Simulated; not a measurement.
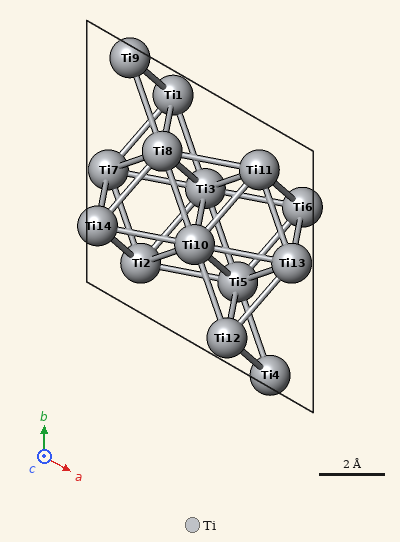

The structure as given in the input (ball-and-stick view of the cell of the calculation, along the c axis; atoms are numbered from 1 in the order of the input).

## Single-point calculation, with input and output: Ti

The run: single-point calculation of Ti (14 atoms in the cell). Method and program: DFT PBE, scalar-relativistic, plane waves, PAW, no spin polarisation.

The structure derives from an entry of the Crystallography Open Database. It belongs to a series of runs on one base structure; here: band edges of the strained film's bulk. Figures and captions count atoms from 1; the log counts them from 0 in places.

**The program's output**
```
Engine: dft, x86_64-unknown-linux-gnu
Pseudopotentials: kind: paw
Pseudopotential: Ti, paw, valence charge 12, recommended cutoff 420 eV (normal), Ti.paw
Functional definition: PBE
  parameter kappa = 0.804
  parameter beta = 0.06672455060314922
  exchange = pbe_x(kappa = kappa, mu = beta*pi^2/3)
  correlation = pbe_c(beta = beta)
Crystal: 14 atoms, lattice volume = 256.633 Å³
Basis set: ecut = 420 eV, 5049 PW (Γ), exchange–correlation on 120×120×64 points (8 copies of the dense FFT grid, shifted against one another)
Bands: 101, of which v1, the nominal top of the filled ones, is band 84 counted from 1 (83 counted from 0)
Symmetry: 84 space group operations
Space group: P63/mmc (ITA 194), of the structure as read, at distance tolerance 6.4e-5 Å
k-points: 40 of 288
Non-local potential: Ti, projectors of the file, l = 0: 3, l = 1: 2, l = 2: 3, l = 3: 1
PAW form: soft (Blöchl's): semilocal exchange-correlation on the pseudo side does not see the compensation charge
PAW one-centre angular grid: Ti, 590 points (default); XC on 64 Gauss nodes
Initial density: superposition of atomic densities (neutral atoms: chi_scale 0, normalization atom), corrected by the library's trained network
Initial wavefunctions: pseudopotential atomic-orbital guess
Functional: x = pbe(κ = 0.804, μ = 0.2195149727645171), c = pbe(β = 0.06672455060314922)
SCF iter   1: F=—  HF=-34994.842523 eV  |F-HF|=—  |Δ(HF+E_count)|=         —  Δρ=6.53e-3  dr2=6.82e-2  ethr=1.77e-3  ⟨swp⟩=7.0  Hψ=15999  notcnv=0
preconditioner: auto → Kerker (q_TF=auto, 2.542 Å⁻¹)  [metal: Δε(μ)=0.060 eV  Ē_g=2.287 eV  σ=0.100 eV  W_gap=0.32  n_scr=68 (ndim 8)  ℏωp=17.3 eV  f_vac=0.000  D(μ)=12.72/eV (n_scr^D=112)]
SCF iter   2: F=—  HF=-34994.823948 eV  |F-HF|=—  |Δ(HF+E_count)|=   1.86e-2  Δρ=3.03e-3  dr2=1.66e-2  ethr=4.06e-5  ⟨swp⟩=2.1  Hψ=6055  notcnv=0  defer=4
SCF iter   3: F=—  HF=-34994.821550 eV  |F-HF|=—  |Δ(HF+E_count)|=   2.40e-3  Δρ=5.99e-4  dr2=7.63e-4  ethr=9.90e-6  ⟨swp⟩=2.0  Hψ=4980  notcnv=0  defer=4
SCF iter   4: F=—  HF=-34994.821572 eV  |F-HF|=—  |Δ(HF+E_count)|=   2.19e-5  Δρ=1.09e-4  dr2=3.17e-5  ethr=4.54e-7  ⟨swp⟩=2.0  Hψ=4886  notcnv=0  defer=4
SCF iter   5: F=—  HF=-34994.821458 eV  |F-HF|=—  |Δ(HF+E_count)|=   1.13e-4  Δρ=3.04e-5  dr2=1.85e-6  ethr=1.89e-8  ⟨swp⟩=2.1  Hψ=5117  notcnv=0  defer=4
SCF iter   6: F=—  HF=-34994.821458 eV  |F-HF|=—  |Δ(HF+E_count)|=   2.18e-7  Δρ=7.24e-6  dr2=1.10e-7  ethr=1.10e-9  ⟨swp⟩=2.8  Hψ=7552  notcnv=0  defer=4
SCF iter   7: F=-34994.821458 eV  HF=-34994.821458 eV  |F-HF|=5.60e-10  |Δ(HF+E_count)|=   3.59e-9  Δρ=1.43e-6  dr2=4.66e-9  ethr=5.95e-11  ⟨swp⟩=8.5  Hψ=13352  notcnv=0
the search or the solves at the SCF's close seem to have found levels that the self-consistency loop had missed (the run counts 1). By its estimate they hold under 1e-12 electrons; where the run keeps them, the occupations were computed again with them
SCF 1 converged in 7 iterations: F = -34994.821458 eV  dr2 = 4.66e-9
  greatest PAW one-centre occupation: 0.999 electrons in one spin orbital (limit 2), on the Ti atom at site 13 (counted from 0), in its partial waves of l = 0
```

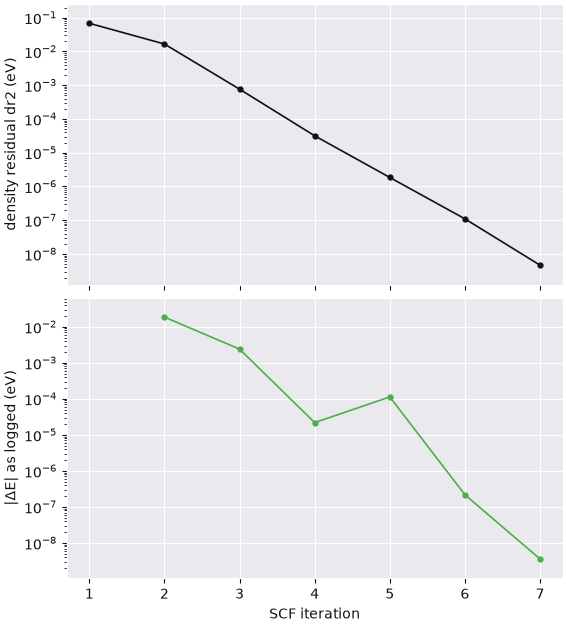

Convergence of the self-consistent field: density residual dr2 and size of the energy change against the SCF iteration. The residual falls at every step.

```
SCF converged after 7 iterations
Free energy (F): -34994.821458 eV
Harris-Foulkes:  -34994.821458 eV  (|F-HF|=5.60e-10)
Internal energy: -34994.752779 eV  (E = F + TS)
E sigma→0 (E₀):  -34994.787119 eV
Entropy (-TS):   -0.068679 eV (-4.906 meV/atom)
Fermi energy:    12.570955 eV
--- Per-component energies (eV) ---
  E_band       = -2355.830477
  E_kinetic    = 3794.838348
  E_local      = -11834.992719  (includes V_loc(G=0)·N_el)
  E_nonlocal   = 112.328466
  E_hartree    = 4829.487291
  E_xc         = -1358.323894
  E_vxc        = -1698.679043  (∫ρ·V_xc dr)
  E_paw        = -14663.681478  (= ΣΔE_a)
  E_vpaw       = -2388.302917  (= ΣTr[D̂ρ^β])
  E_aug_tail   = 0.001809  (compensation charges beyond the density's cutoff)
  E_ewald      = -15874.410602
  E_smearing   = -0.068679  (= −TS)
  E_closure    = 0.000000  (closes the sum)
  Σ components = -34994.821458   (vs F -34994.821458, Δ=0.00e0)
--- Forces (eV/Å), atoms counted from 1 ---
  atom   1  Ti    -0.00000000     0.00000000     0.00000000
  atom   2  Ti    -0.00000000     0.00000000    -0.00000000
  atom   3  Ti    -0.00000000     0.00000000     0.00000000
  atom   4  Ti    -0.00000000     0.00000000    -0.00000000
  atom   5  Ti    -0.00000000     0.00000000    -0.00000000
  atom   6  Ti    -0.00000000     0.00000000    -0.00000000
  atom   7  Ti    -0.00000000     0.00000000    -0.00000000
  atom   8  Ti     0.00000000    -0.00000000    -0.00000000
  atom   9  Ti    -0.00000000    -0.00000000    -0.00000000
  atom  10  Ti     0.00000000    -0.00000000    -0.00000000
  atom  11  Ti     0.00000000    -0.00000000     0.00000000
  atom  12  Ti     0.00000000    -0.00000000    -0.00000000
  atom  13  Ti     0.00000000    -0.00000000    -0.00000000
  atom  14  Ti    -0.00000000    -0.00000000    -0.00000000
  max |Σ_I F_I| component: 6.94e-18 eV/Å
--- Stress (GPa, compression-positive) ---
       -7.584684       0.000000      -0.000000
       -0.000000      -7.584684       0.000000
        0.000000       0.000000      -0.018870
  P = ⅓ Tr σ = -5.0627 GPa (-50.627 kbar)
--- Band table (eV; the first three rows and the last of 40) ---
  k-point 0: bands = ["-44.3820", "-44.3070", "-44.3070", "-44.3070", "-44.3070", "-44.3070", "-44.3070", "-44.2382", "-44.2382", "-44.2382", "-44.2382", "-44.2382", "-44.2382", "-44.2355", "-20.9794", "-20.7617", "-20.7617", "-20.7617", "-20.7617", "-20.7617", "-20.7617", "-20.6660", "-20.6660", "-20.6660", "-20.6660", "-20.6660", "-20.6660", "-20.5892", "-20.5892", "-20.5892", "-20.5892", "-20.5892", "-20.5892", "-20.5009", "-20.5009", "-20.5009", "-20.5009", "-20.5009", "-20.5009", "-20.4387", "-20.4387", "-20.4387", "-20.4387", "-20.4387", "-20.4387", "-20.4294", "-20.4294", "-20.3590", "-20.3590", "-20.3590", "-20.3590", "-20.3590", "-20.3590", "-20.3013", "-20.3013", "-20.2887", "6.5012", "9.4330", "9.4330", "9.4330", "9.4330", "9.4330", "9.4330", "10.0383", "10.9968", "10.9968", "10.9968", "10.9968", "10.9968", "10.9968", "11.2096", "11.2096", "11.2096", "11.2096", "11.2096", "11.2096", "11.5015", "11.5015", "11.5015", "11.5015", "11.5015", "11.5015", "12.7470", "12.7470", "12.7470", "12.7470", "12.7470", "12.7470", "13.1962", "13.1962", "13.4013", "13.4013", "13.4013", "13.4013", "13.4013", "13.4013", "13.6912", "13.6912", "13.6912", "13.6912", "13.6912"]
  k-point 1: bands = ["-44.3765", "-44.3044", "-44.3044", "-44.3044", "-44.3044", "-44.3044", "-44.3044", "-44.2411", "-44.2408", "-44.2408", "-44.2408", "-44.2408", "-44.2408", "-44.2408", "-20.9542", "-20.7883", "-20.7883", "-20.7883", "-20.7883", "-20.7883", "-20.7883", "-20.6501", "-20.6501", "-20.6501", "-20.6501", "-20.6501", "-20.6501", "-20.5798", "-20.5798", "-20.5798", "-20.5798", "-20.5798", "-20.5798", "-20.5268", "-20.5268", "-20.5268", "-20.5268", "-20.5268", "-20.5268", "-20.4246", "-20.4246", "-20.4063", "-20.4063", "-20.4063", "-20.4063", "-20.4063", "-20.4063", "-20.3641", "-20.3641", "-20.3641", "-20.3641", "-20.3641", "-20.3641", "-20.3162", "-20.3062", "-20.3062", "6.6420", "9.4947", "9.4947", "9.4947", "9.4947", "9.4947", "9.4947", "9.9951", "11.0663", "11.0663", "11.0663", "11.0663", "11.0663", "11.0663", "11.1471", "11.1471", "11.1471", "11.1471", "11.1471", "11.1471", "11.5876", "11.5876", "11.5876", "11.5876", "11.5876", "11.5876", "12.7870", "12.7870", "12.7870", "12.7870", "12.7870", "12.7870", "13.0622", "13.0622", "13.2782", "13.2782", "13.2782", "13.2782", "13.2782", "13.2782", "13.6431", "13.6806", "13.6806", "13.6975", "13.6975"]
  k-point 2: bands = ["-44.3608", "-44.2969", "-44.2969", "-44.2969", "-44.2969", "-44.2969", "-44.2969", "-44.2572", "-44.2483", "-44.2483", "-44.2483", "-44.2483", "-44.2483", "-44.2483", "-20.8820", "-20.8189", "-20.8189", "-20.8189", "-20.8189", "-20.8189", "-20.8189", "-20.6867", "-20.6867", "-20.6867", "-20.6867", "-20.6867", "-20.6867", "-20.5522", "-20.5522", "-20.5522", "-20.5522", "-20.5522", "-20.5522", "-20.5007", "-20.5007", "-20.5007", "-20.5007", "-20.5007", "-20.5007", "-20.4108", "-20.4108", "-20.3980", "-20.3980", "-20.3980", "-20.3980", "-20.3980", "-20.3980", "-20.3940", "-20.3584", "-20.3584", "-20.3584", "-20.3584", "-20.3584", "-20.3584", "-20.3201", "-20.3201", "7.0519", "9.6724", "9.6724", "9.6724", "9.6724", "9.6724", "9.6724", "9.7803", "10.9346", "10.9346", "10.9346", "10.9346", "10.9346", "10.9346", "11.3146", "11.3146", "11.3146", "11.3146", "11.3146", "11.3146", "11.7927", "11.7927", "11.7927", "11.7927", "11.7927", "11.7927", "12.8327", "12.8327", "12.8327", "12.8327", "12.8327", "12.8327", "12.9143", "12.9143", "13.0977", "13.0977", "13.0977", "13.0977", "13.0977", "13.0977", "13.1006", "13.4320", "13.4320", "13.5476", "13.6436"]
  k-point 39: bands = ["-44.2924", "-44.2924", "-44.2924", "-44.2924", "-44.2924", "-44.2924", "-44.2684", "-44.2684", "-44.2684", "-44.2684", "-44.2684", "-44.2684", "-44.2621", "-44.2621", "-20.8314", "-20.8314", "-20.8314", "-20.8314", "-20.8314", "-20.8314", "-20.8100", "-20.8100", "-20.7105", "-20.7105", "-20.7105", "-20.7105", "-20.7105", "-20.7105", "-20.5744", "-20.5744", "-20.4715", "-20.4715", "-20.4715", "-20.4715", "-20.4715", "-20.4715", "-20.4057", "-20.4057", "-20.4057", "-20.4057", "-20.4057", "-20.4057", "-20.3880", "-20.3880", "-20.3880", "-20.3880", "-20.3880", "-20.3880", "-20.3856", "-20.3856", "-20.3856", "-20.3856", "-20.3856", "-20.3856", "-20.3541", "-20.3541", "9.3452", "9.3452", "9.3452", "9.3452", "9.3452", "9.3452", "10.2734", "10.2734", "10.2734", "10.2734", "10.2734", "10.2734", "11.3261", "11.3261", "11.5453", "11.5453", "11.9921", "11.9921", "11.9921", "11.9921", "11.9921", "11.9921", "12.1220", "12.1220", "12.1220", "12.1220", "12.1220", "12.1220", "12.3024", "12.3024", "13.0709", "13.0709", "13.0709", "13.0709", "13.0709", "13.0709", "13.0762", "13.0762", "13.0762", "13.0762", "13.0762", "13.0762", "13.4711", "13.4711", "13.4711"]
```

This output came from the following input.

**The input**
```yaml
crystal:
  lattice:
    - [8.1252007332, 0.0, 0.0]
    - [-4.0626003666, 7.0366302458, 0.0]
    - [0.0, 0.0, 4.4886360131]
  atoms:
    - { symbol: Ti, position: [0.380952381, 0.9047619048, 0.25] }
    - { symbol: Ti, position: [0.2380952381, 0.1904761905, 0.25] }
    - { symbol: Ti, position: [0.5238095238, 0.619047619, 0.25] }
    - { symbol: Ti, position: [0.8095238095, 0.0476190476, 0.25] }
    - { symbol: Ti, position: [0.6666666667, 0.3333333333, 0.25] }
    - { symbol: Ti, position: [0.9523809524, 0.7619047619, 0.25] }
    - { symbol: Ti, position: [0.0952380952, 0.4761904762, 0.25] }
    - { symbol: Ti, position: [0.3333333333, 0.6666666667, 0.75] }
    - { symbol: Ti, position: [0.1904761905, 0.9523809524, 0.75] }
    - { symbol: Ti, position: [0.4761904762, 0.380952381, 0.75] }
    - { symbol: Ti, position: [0.7619047619, 0.8095238095, 0.75] }
    - { symbol: Ti, position: [0.619047619, 0.0952380952, 0.75] }
    - { symbol: Ti, position: [0.9047619048, 0.5238095238, 0.75] }
    - { symbol: Ti, position: [0.0476190476, 0.2380952381, 0.75] }
basis:
  ecutwfc: 420
kpoints:
  mp_grid: { grid: [6, 6, 8] }
hamiltonian:
  xc: pbe
scf:
  occupations: { method: gaussian, width: 0.1 }
output:
  forces: true
  stress: true
  eigenvalues: true
```

Command:
```bash
dft run input.yaml --threads 8 --pin off --max-ram 20480MiB --backend cpu --events-out ev --progress --plain --runs-dir out
```

**Summary**

```tsv
quantity	value
outcome	converged
space group (tolerance 0.01 Å)	P6₃/mmc (194)
electrons treated	168
free energy	−34994.8215 eV
Fermi energy	12.571 eV
gap on the k-point mesh	none (metallic)
pressure	−5.06 GPa
largest force (length of the vector)	under 0.001 eV/Å
hardware	8 threads of Intel Xeon @ 2.50GHz (Skylake/Cascade Lake), 189 GiB of memory available, shared host
wall time	22 s (CPU time 2.6 min)
peak memory	1.9 GiB
```
